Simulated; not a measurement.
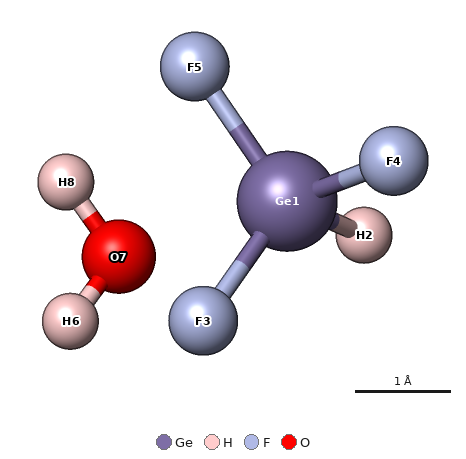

**Figure 1.** The input geometry (ball-and-stick view, seen at a tilt; atoms are numbered from 1 in the order of the input). Sticks mark near contacts.

# Single-point calculation of GeH3OF3

GeH3OF3, computed with RKS PBE0-D4/def2-TZVPP.

The geometry is the reactant side of a reaction. The reaction was set up to form Ge1–O7 and H2–H6 and to break Ge1–H2 and H6–O7 (atoms counted from 1 in the order of the input); sticks are drawn by distance alone. The geometry comes from this level: PBE0-D4/def2-TZVP.

What the program printed:
```
Functional definition: PBE0
  name "PBE0"
  cite "Adamo & Barone, J. Chem. Phys. 110, 6158 (1999) doi:10.1063/1.478522"
  cite "Perdew, Burke & Ernzerhof, Phys. Rev. Lett. 77, 3865 (1996) doi:10.1103/PhysRevLett.77.3865"
  parent pbe
  parameter a = 0.25
  parameter kappa = 0.804
  parameter beta = 0.06672455060314922
  exchange = (1 - a)*pbe_x(kappa = kappa, mu = beta*pi^2/3) + a*exact_x
  correlation = pbe_c(beta = beta)
1197 factors; their error is unknown
mean field evaluation 1: about -66748.0424 eV, gradient 7.4e1 eV
mean field evaluation 2: about -66737.2845 eV, gradient 1.1e2 eV
mean field evaluation 4: about -66755.5233 eV, gradient 3.4e0 eV
mean field evaluation 8: about -66755.5393 eV, gradient 3.9e-2 eV
mean field evaluation 16: about -66755.8430 eV, gradient 1.2e-5 eV
mean field -66755.84303156 eV, -2453.2319826742 hartree, gradient 1.2e-5 eV, S^2 0.000000; 0 other end points of the search recorded, 0 dependent functions left out
reference -66755.84305326 eV, -2453.2319834718 hartree; 35, 35 occupied and 179, 179 virtual orbitals, 1197 factors
Total energy: -66755.95083452 eV, -2453.2359443598 hartree
```

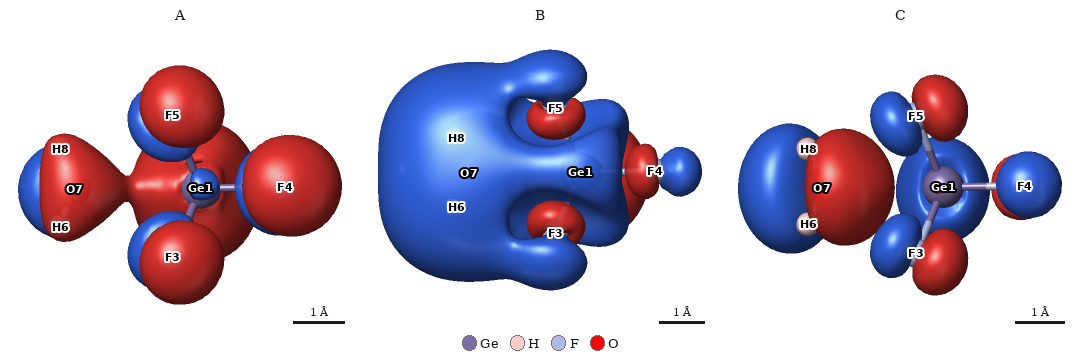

**Figure 2.** Three frontier orbitals at ±0.06 Å⁻³ᐟ² (blue and red are the two phases). A is the HOMO−1 (−10.78 eV). By Hirshfeld shares it lies mainly on F4 (25 %), H2 (20 %), Ge1 (20 %), O7 (10 %) and F3 (10 %). C is the HOMO (−10.16 eV). B is the LUMO (−0.13 eV). Its weight (Hirshfeld) is mainly on Ge1 (35 %), H2 (15 %), F3 (10 %), F5 (10 %) and H6 (10 %). The HOMO–LUMO gap is 10.03 eV between the orbital energies.

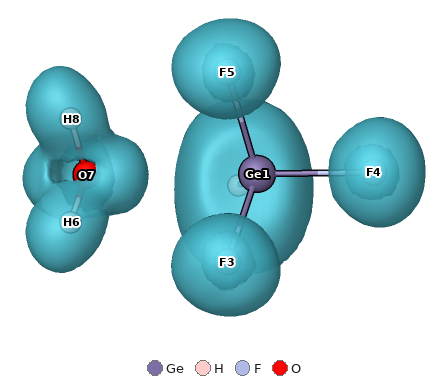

**Figure 3.** Isosurface of the ELF at 0.75 (cyan), seen face on. Only the valence region is drawn (cores and ρ < 0.01 e/Å³ removed). Profiles from the grid: Ge1···O7 (2.51 Å): the ELF is only about 0.15 between them. Ge–F (1.72 Å): the ELF peaks at about 0.85 in the valence shell of F, 0.5 Å from its nucleus, and is about 0.25 at the midpoint.

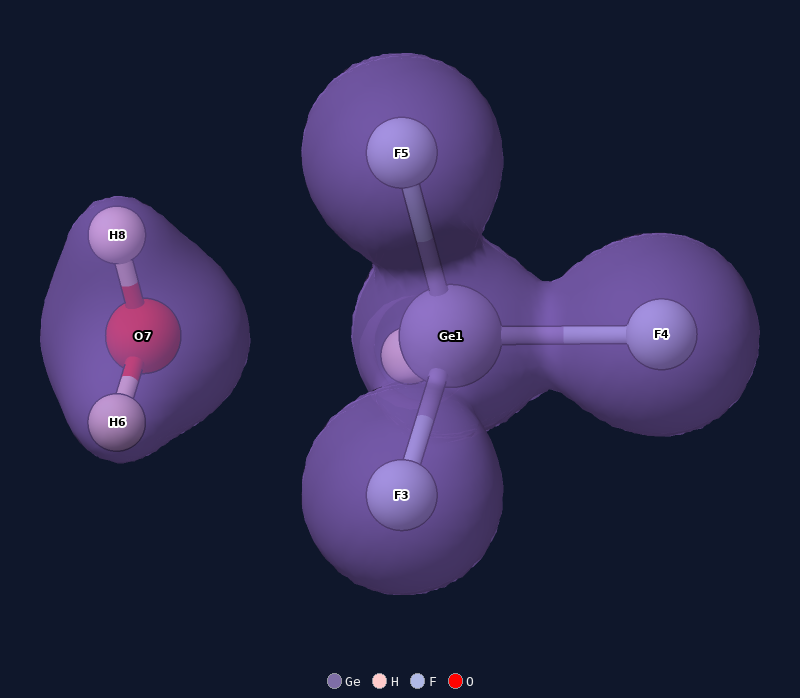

**Figure 4.** Isosurface of the total electron density at 0.6 e/Å³ (purple), seen face on. At this value the surface falls into two separate pieces. It is pinched off along the Ge···O (2.51 Å) contacts. On the grid the lowest density along these lines, outside the cores, is 0.2 e/Å³ (Ge···O, 2.51 Å), 1 e/Å³ (Ge–F, 1.72 Å), 2.5 e/Å³ (O–H, 0.96 Å) and 0.98 e/Å³ (Ge–H, 1.51 Å).

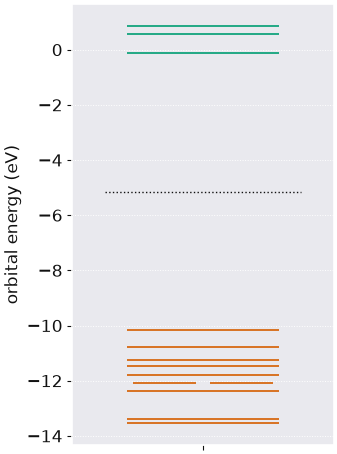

**Figure 5.** Orbital energies near the frontier; the dotted line parts filled from empty levels, and levels within 0.02 eV of each other stand side by side. Highest filled −10.16 eV, lowest empty −0.13 eV, 10.03 eV apart.

This output came from the following input.

The input:
```yaml
crystal:
  periodic: [false, false, false]
  atoms:
    - {symbol: Ge, position_ang: [-0.921417, 0.182729, -0.055499]}
    - {symbol: H, position_ang: [-1.202250, -1.091696, 0.708657]}
    - {symbol: F, position_ang: [-0.260490, 0.039930, -1.637545]}
    - {symbol: F, position_ang: [-2.445084, 0.909977, -0.396944]}
    - {symbol: F, position_ang: [-0.124740, 1.459222, 0.778772]}
    - {symbol: H, position_ang: [1.751922, -0.774849, -0.535234]}
    - {symbol: O, position_ang: [1.376699, -0.728103, 0.350177]}
    - {symbol: H, position_ang: [1.825362, 0.002890, 0.787516]}
basis:
  gaussian: {orbitals: def2-TZVPP}
hamiltonian: {xc: pbe0, dispersion: d4}
output: {orbitals: {seedname: orbitals}}
```

Launch command:
```bash
dft run in.yaml --threads 8 --pin off --events-out ev --progress --plain --max-ram 19148MiB
```

Key numbers:

```json
{"quantity": "outcome", "value": "converged"}
{"quantity": "total energy", "value": "−66755.9508 eV"}
{"quantity": "mean-field energy", "value": "−66755.8431 eV"}
{"quantity": "dispersion energy", "value": "−0.1078 eV"}
{"quantity": "SCF solution under orbital rotations", "value": "stable"}
{"quantity": "HOMO", "value": "−10.16 eV"}
{"quantity": "LUMO", "value": "−0.13 eV"}
{"quantity": "hardware", "value": "8 threads of Arm Neoverse V1, 23 GiB of memory available, shared host"}
{"quantity": "wall time", "value": "1.5 s (CPU time 9.3 s)"}
{"quantity": "peak memory", "value": "0.52 GiB"}
```
